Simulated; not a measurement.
# MnN tetraethynylporphyrin (C₂₈H₁₂MnN₅): a spread of methods and bases, part 2 of 2

Gaussian basis; the settings change from run to run. Earlier steps stand in the parts before.

### Step 4. PBE0/6-31G*

Set apart from the defaults: density fitting with def2-universal-jkfit, D3(BJ) with three-body dispersion.

File in.yaml:

```yaml
crystal:
  periodic: [false, false, false]
  atoms:
    - {symbol: C, position_ang: [3.363567, 5.071480, -0.037866]}
    - {symbol: C, position_ang: [2.687701, 4.057566, -0.034092]}
    - {symbol: C, position_ang: [1.899823, 2.871051, -0.029379]}
    - {symbol: C, position_ang: [2.560222, 1.631802, -0.033331]}
    - {symbol: C, position_ang: [3.991041, 1.507045, -0.070379]}
    - {symbol: C, position_ang: [4.262411, 0.170455, -0.068893]}
    - {symbol: C, position_ang: [2.993457, -0.502317, -0.031351]}
    - {symbol: N, position_ang: [1.953570, 0.397631, -0.020254]}
    - {symbol: C, position_ang: [2.868460, -1.900994, -0.025536]}
    - {symbol: C, position_ang: [4.056444, -2.686679, -0.023771]}
    - {symbol: C, position_ang: [5.073937, -3.357177, -0.020583]}
    - {symbol: C, position_ang: [1.629604, -2.562050, -0.032786]}
    - {symbol: C, position_ang: [1.504905, -3.992823, -0.073054]}
    - {symbol: C, position_ang: [0.168174, -4.264192, -0.073816]}
    - {symbol: C, position_ang: [-0.504725, -2.995298, -0.033715]}
    - {symbol: N, position_ang: [0.395332, -1.955557, -0.019755]}
    - {symbol: C, position_ang: [-1.903380, -2.869661, -0.027162]}
    - {symbol: C, position_ang: [-2.690175, -4.056901, -0.028567]}
    - {symbol: C, position_ang: [-3.363079, -5.072821, -0.029264]}
    - {symbol: C, position_ang: [-2.563993, -1.630430, -0.030887]}
    - {symbol: C, position_ang: [-3.994891, -1.505559, -0.066872]}
    - {symbol: C, position_ang: [-4.266182, -0.168874, -0.067081]}
    - {symbol: C, position_ang: [-2.997196, 0.503919, -0.031000]}
    - {symbol: N, position_ang: [-1.957412, -0.396190, -0.019223]}
    - {symbol: C, position_ang: [-2.871996, 1.902603, -0.027125]}
    - {symbol: C, position_ang: [-4.059156, 2.689534, -0.031412]}
    - {symbol: C, position_ang: [-5.074137, 3.363817, -0.035464]}
    - {symbol: C, position_ang: [-1.632971, 2.563527, -0.032693]}
    - {symbol: C, position_ang: [-1.508183, 3.994387, -0.071167]}
    - {symbol: C, position_ang: [-0.171442, 4.265777, -0.071720]}
    - {symbol: C, position_ang: [0.501280, 2.996830, -0.033710]}
    - {symbol: N, position_ang: [-0.398828, 1.956988, -0.020228]}
    - {symbol: H, position_ang: [3.960058, 5.965049, -0.039327]}
    - {symbol: H, position_ang: [4.682292, 2.346777, -0.099820]}
    - {symbol: H, position_ang: [5.226532, -0.333051, -0.097206]}
    - {symbol: H, position_ang: [5.971341, -3.947894, -0.016622]}
    - {symbol: H, position_ang: [2.344135, -4.684612, -0.103528]}
    - {symbol: H, position_ang: [-0.334779, -5.228474, -0.104586]}
    - {symbol: H, position_ang: [-3.956373, -5.968552, -0.028888]}
    - {symbol: H, position_ang: [-4.686712, -2.344849, -0.095070]}
    - {symbol: H, position_ang: [-5.230489, 0.334295, -0.095410]}
    - {symbol: H, position_ang: [-5.968956, 3.958433, -0.037282]}
    - {symbol: H, position_ang: [-2.347638, 4.685909, -0.100444]}
    - {symbol: H, position_ang: [0.331324, 5.230227, -0.101778]}
    - {symbol: Mn, position_ang: [-0.001747, 0.000823, 0.371802]}
    - {symbol: N, position_ang: [-0.001467, 0.001326, 1.850894]}
basis:
  gaussian: {orbitals: "6-31G*", fitting: {mean_field: def2-universal-jkfit}}
hamiltonian: {xc: {name: PBE0}, dispersion: d3bjatm}
output: {forces: true}
```

Run with:

```console
$ dft run in.yaml --threads 2 --pin off --events-out ev --progress --plain --max-ram 22528MiB --backend cuda --devices 0, --max-vram 18GiB
```

The log of the run:

```text
Functional definition: PBE0
  name "PBE0"
  cite "Adamo & Barone, J. Chem. Phys. 110, 6158 (1999) doi:10.1063/1.478522"
  cite "Perdew, Burke & Ernzerhof, Phys. Rev. Lett. 77, 3865 (1996) doi:10.1103/PhysRevLett.77.3865"
  parent pbe
  parameter a = 0.25
  parameter kappa = 0.804
  parameter beta = 0.06672455060314922
  exchange = (1 - a)*pbe_x(kappa = kappa, mu = beta*pi^2/3) + a*exact_x
  correlation = pbe_c(beta = beta)
2965 factors; integrals over basis functions are off by at most 2.4e-1 eV
mean field evaluation 1: about -67918.0011 eV, gradient 1.1e2 eV
mean field evaluation 2: about -67731.2300 eV, gradient 3.8e2 eV
mean field evaluation 4: about -67940.2071 eV, gradient 4.1e1 eV
mean field evaluation 8: about -67942.7557 eV, gradient 2.2e0 eV
mean field evaluation 16: about -67942.7487 eV, gradient 2.3e-3 eV
mean field -67942.74872750 eV, -2496.8499624865 hartree, gradient 3.4e-5 eV, S^2 0.000000; 0 other end points of the search recorded, 0 dependent functions left out
the calculation of the forces begins
reference -67942.74878699 eV, -2496.8499646727 hartree; 120, 120 occupied and 435, 435 virtual orbitals, 2965 factors
Total energy: -67944.79620660 eV, -2496.9252059555 hartree
Atom 0 at     3.363567     5.071480    -0.037866 Å, force    -0.346381    -0.518741    -0.000255 eV/Å
Atom 1 at     2.687701     4.057566    -0.034092 Å, force     0.457461     0.689178    -0.002727 eV/Å
Atom 2 at     1.899823     2.871051    -0.029379 Å, force    -0.201497    -0.304978    -0.002421 eV/Å
Atom 3 at     2.560222     1.631802    -0.033331 Å, force    -0.065681     0.132623    -0.013700 eV/Å
Atom 4 at     3.991041     1.507045    -0.070379 Å, force     0.049797    -0.185523    -0.000239 eV/Å
Atom 5 at     4.262411     0.170455    -0.068893 Å, force    -0.026497     0.190762    -0.001039 eV/Å
Atom 6 at     2.993457    -0.502317    -0.031351 Å, force    -0.007587    -0.148636    -0.010118 eV/Å
Atom 7 at     1.953570     0.397631    -0.020254 Å, force     0.094357     0.018568     0.053964 eV/Å
Atom 8 at     2.868460    -1.900994    -0.025536 Å, force    -0.304595     0.202368    -0.001892 eV/Å
Atom 9 at     4.056444    -2.686679    -0.023771 Å, force     0.691265    -0.455820    -0.000518 eV/Å
Atom 10 at     5.073937    -3.357177    -0.020583 Å, force    -0.522050     0.343284    -0.006470 eV/Å
Atom 11 at     1.629604    -2.562050    -0.032786 Å, force     0.130617     0.065492    -0.010038 eV/Å
Atom 12 at     1.504905    -3.992823    -0.073054 Å, force    -0.192920    -0.050134    -0.000499 eV/Å
Atom 13 at     0.168174    -4.264192    -0.073816 Å, force     0.195976     0.029779     0.001215 eV/Å
Atom 14 at    -0.504725    -2.995298    -0.033715 Å, force    -0.146061     0.008968    -0.011897 eV/Å
Atom 15 at     0.395332    -1.955557    -0.019755 Å, force     0.018108    -0.086745     0.050748 eV/Å
Atom 16 at    -1.903380    -2.869661    -0.027162 Å, force     0.203146     0.306382     0.000083 eV/Å
Atom 17 at    -2.690175    -4.056901    -0.028567 Å, force    -0.457410    -0.691278    -0.003846 eV/Å
Atom 18 at    -3.363079    -5.072821    -0.029264 Å, force     0.345087     0.521139    -0.003630 eV/Å
Atom 19 at    -2.563993    -1.630430    -0.030887 Å, force     0.063983    -0.133826    -0.011123 eV/Å
Atom 20 at    -3.994891    -1.505559    -0.066872 Å, force    -0.050125     0.189092    -0.001662 eV/Å
Atom 21 at    -4.266182    -0.168874    -0.067081 Å, force     0.027061    -0.194239    -0.001484 eV/Å
Atom 22 at    -2.997196     0.503919    -0.031000 Å, force     0.006540     0.148435    -0.012478 eV/Å
Atom 23 at    -1.957412    -0.396190    -0.019223 Å, force    -0.091368    -0.018122     0.053851 eV/Å
Atom 24 at    -2.871996     1.902603    -0.027125 Å, force     0.306426    -0.202384    -0.002792 eV/Å
Atom 25 at    -4.059156     2.689534    -0.031412 Å, force    -0.689062     0.457679    -0.003917 eV/Å
Atom 26 at    -5.074137     3.363817    -0.035464 Å, force     0.520070    -0.346231     0.000355 eV/Å
Atom 27 at    -1.632971     2.563527    -0.032693 Å, force    -0.132352    -0.064359    -0.012003 eV/Å
Atom 28 at    -1.508183     3.994387    -0.071167 Å, force     0.191590     0.048304    -0.001220 eV/Å
Atom 29 at    -0.171442     4.265777    -0.071720 Å, force    -0.199751    -0.028092    -0.002689 eV/Å
Atom 30 at     0.501280     2.996830    -0.033710 Å, force     0.146523    -0.010822    -0.011633 eV/Å
Atom 31 at    -0.398828     1.956988    -0.020228 Å, force    -0.014386     0.090134     0.054082 eV/Å
Atom 32 at     3.960058     5.965049    -0.039327 Å, force    -0.157824    -0.232829     0.001547 eV/Å
Atom 33 at     4.682292     2.346777    -0.099820 Å, force    -0.176934    -0.206598     0.007362 eV/Å
Atom 34 at     5.226532    -0.333051    -0.097206 Å, force    -0.244110     0.119943     0.008031 eV/Å
Atom 35 at     5.971341    -3.947894    -0.016622 Å, force    -0.236313     0.153472     0.000688 eV/Å
Atom 36 at     2.344135    -4.684612    -0.103528 Å, force    -0.202669     0.179020     0.008908 eV/Å
Atom 37 at    -0.334779    -5.228474    -0.104586 Å, force     0.116577     0.243398     0.007809 eV/Å
Atom 38 at    -3.956373    -5.968552    -0.028888 Å, force     0.155857     0.235528     0.002118 eV/Å
Atom 39 at    -4.686712    -2.344849    -0.095070 Å, force     0.178757     0.203701     0.007709 eV/Å
Atom 40 at    -5.230489     0.334295    -0.095410 Å, force     0.244708    -0.118090     0.007636 eV/Å
Atom 41 at    -5.968956     3.958433    -0.037282 Å, force     0.233893    -0.156341     0.002023 eV/Å
Atom 42 at    -2.347638     4.685909    -0.100444 Å, force     0.203811    -0.177057     0.007939 eV/Å
Atom 43 at     0.331324     5.230227    -0.101778 Å, force    -0.115701    -0.245131     0.008636 eV/Å
Atom 44 at    -0.001747     0.000823     0.371802 Å, force    -0.000213    -0.000167     0.773855 eV/Å
Atom 45 at    -0.001467     0.001326     1.850894 Å, force    -0.000128    -0.001109    -0.928269 eV/Å
Dipole moment:     0.000958     0.000250    -0.278079 e Å
```

Wall time 8.5 s (1 × H100 (card shared with other runs) with 2 threads of AMD EPYC 7R13, shared host); peak host memory 1.5 GiB.

Largest force 0.928 eV/Å, dipole 1.34 D.

### Step 5. CAM-B3LYP/cc-pVDZ

This run has density fitting with def2-universal-jkfit, finite nuclei, D4 dispersion.

in.yaml: that of step 4 with these lines changed.

```diff
@@ -50,4 +50,4 @@
 basis:
-  gaussian: {orbitals: "6-31G*", fitting: {mean_field: def2-universal-jkfit}}
-hamiltonian: {xc: {name: PBE0}, dispersion: d3bjatm}
-output: {forces: true}
+  gaussian: {orbitals: cc-pVDZ, fitting: {mean_field: def2-universal-jkfit}, nuclear_model: gaussian}
+hamiltonian: {xc: {name: CAM-B3LYP}, dispersion: d4}
+scf: {omitted_lower_state_checks: [starts]}
```

Launched as before.

The log of the run:

```text
Functional definition: CAM-B3LYP
  name "CAM-B3LYP"
  cite "Yanai, Tew & Handy, Chem. Phys. Lett. 393, 51 (2004) doi:10.1016/j.cplett.2004.06.011"
  cite "Iikura, Tsuneda, Yanai & Hirao, J. Chem. Phys. 115, 3540 (2001) doi:10.1063/1.1383587"
  cite "Becke, Phys. Rev. A 38, 3098 (1988) doi:10.1103/PhysRevA.38.3098"
  cite "Lee, Yang & Parr, Phys. Rev. B 37, 785 (1988) doi:10.1103/PhysRevB.37.785"
  cite "Vosko, Wilk & Nusair, Can. J. Phys. 58, 1200 (1980) doi:10.1139/p80-159"
  parameter alpha = 0.19
  parameter beta = 0.46
  parameter omega = 0.33/bohr
  parameter ac = 0.81
  # Exact exchange under (alpha + beta erf(omega r))/r, Becke's under what is left of 1/r.
  exchange = (1 - alpha - beta)*b88_x + beta*b88_x_sr(omega) + alpha*exact_x + beta*exact_x_lr(omega)
  correlation = (1 - ac)*vwn5_c + ac*lyp_c
these checks for a lower state are left out or cut short: starts
2965 factors; integrals over basis functions are off by at most 1.8e-1 eV
2965 factors; integrals over basis functions are off by at most 5.8e-7 eV
mean field evaluation 1: about -67962.7708 eV, gradient 7.8e1 eV
mean field evaluation 2: about -67970.7075 eV, gradient 6.0e1 eV
mean field evaluation 4: about -67977.7603 eV, gradient 2.1e1 eV
mean field evaluation 8: about -67978.3529 eV, gradient 3.2e-1 eV
mean field evaluation 16: about -67978.3536 eV, gradient 1.5e-3 eV
mean field -67978.35358518 eV, -2498.1584168722 hartree, gradient 2.6e-5 eV, S^2 0.000000; 0 other end points of the search recorded, 0 dependent functions left out
reference -67978.35386598 eV, -2498.1584271917 hartree; 120, 120 occupied and 445, 445 virtual orbitals, 2965 factors
Total energy: -67980.65517899 eV, -2498.2429988847 hartree
Checks for a lower state left out: starts
```

It took 8.5 s on 1 × H100 (card shared with other runs) with 2 threads of AMD EPYC 7R13, shared host; peak host memory 1.2 GiB.

### Step 6. All runs side by side

```csv
level,charge,multiplicity,geometry,functions,energy (eV),time
PBE0/cc-pVDZ,1,2,relaxed,565,-67944.454,13 s
HSE06/cc-pVDZ,-1,2,shaken,565,-67933.149,13 s
PBE0/6-31G*,0,1,relaxed,555,-67944.796,8.5 s
CAM-B3LYP/cc-pVDZ,0,1,relaxed,565,-67980.655,8.5 s
```

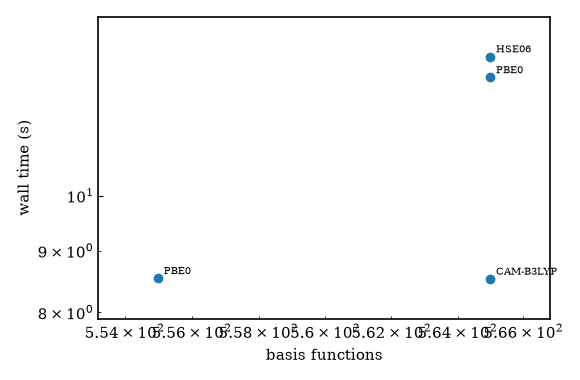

Wall time against the number of basis functions (shared host).

### Step 7. What came out

The summary covers parts 1 to 2.

```
                                         quantity                     value
                                             runs                         4
                                         quickest  CAM-B3LYP/cc-pVDZ, 8.5 s
                                          slowest       HSE06/cc-pVDZ, 13 s
spread of total energies, same state and geometry                   35.9 eV
```

In words: The times lie within a factor of two. Total energies at one charge and spin differ by 36 eV between levels, so only differences within one level mean anything. At the r2SCAN-D4/def2-SVP geometry and in the same state, runs without warnings or point charges leave forces up to 0.93 eV/Å (PBE0/6-31G*).
